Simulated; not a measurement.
# InAs: vibrational heat capacity

InAs, cubic, space group Fm3̄m (No. 225), a = 5.652 Å. The phonons behind the curve were computed with PBEsol from force constants that density-functional perturbation theory gave on 4 × 4 × 4 wavevectors (a plane-wave cutoff of 420 eV and 12 × 12 × 12 k-points), at the computed lattice constants.

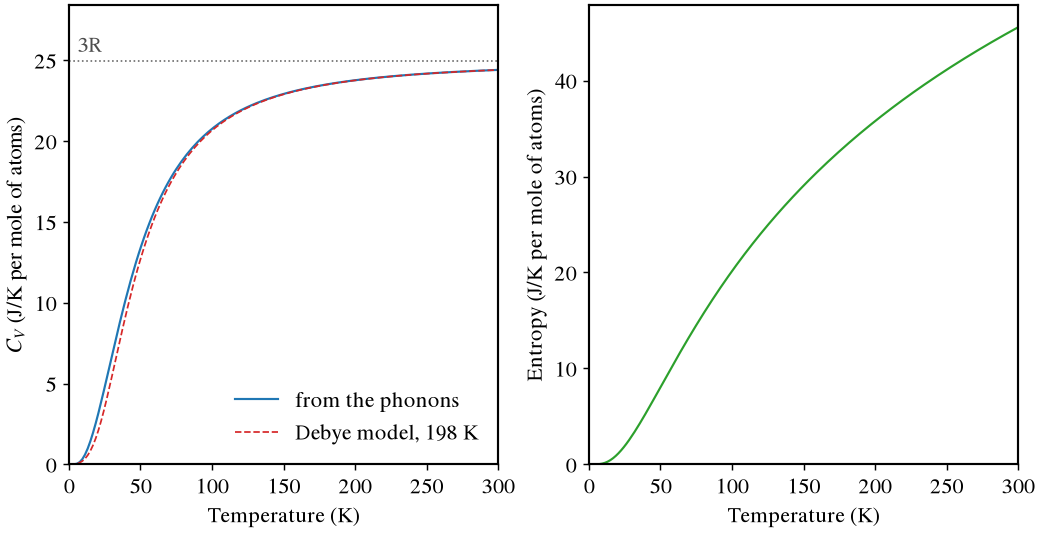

At 300 K the heat capacity is 24.4 J/K per mole of atoms, 98 % of the classical 3R = 24.9. It passes half of the classical value at 47 K. The highest phonon frequency is 172 cm⁻¹, which corresponds to 248 K: far below that temperature the stiffest modes are hardly excited. The dashed line is a Debye model with 198 K, taken from the second moment of the spectrum. It departs most near 28 K, where it is 1.3 J/K lower than the sum over the computed modes. The vibrational entropy at 300 K is 45.5 J/K per mole of atoms. All of this is harmonic, at constant volume.

This is not the usual form of InAs, which has the space group F4̄3m.

The run (DFPT phonons, PBEsol, InAs, 2 atoms, k-mesh 12×12×12, cutoff 420 eV, q-mesh 4×4×4) took 4.5 min on 4 threads of Arm Neoverse V2, shared host.
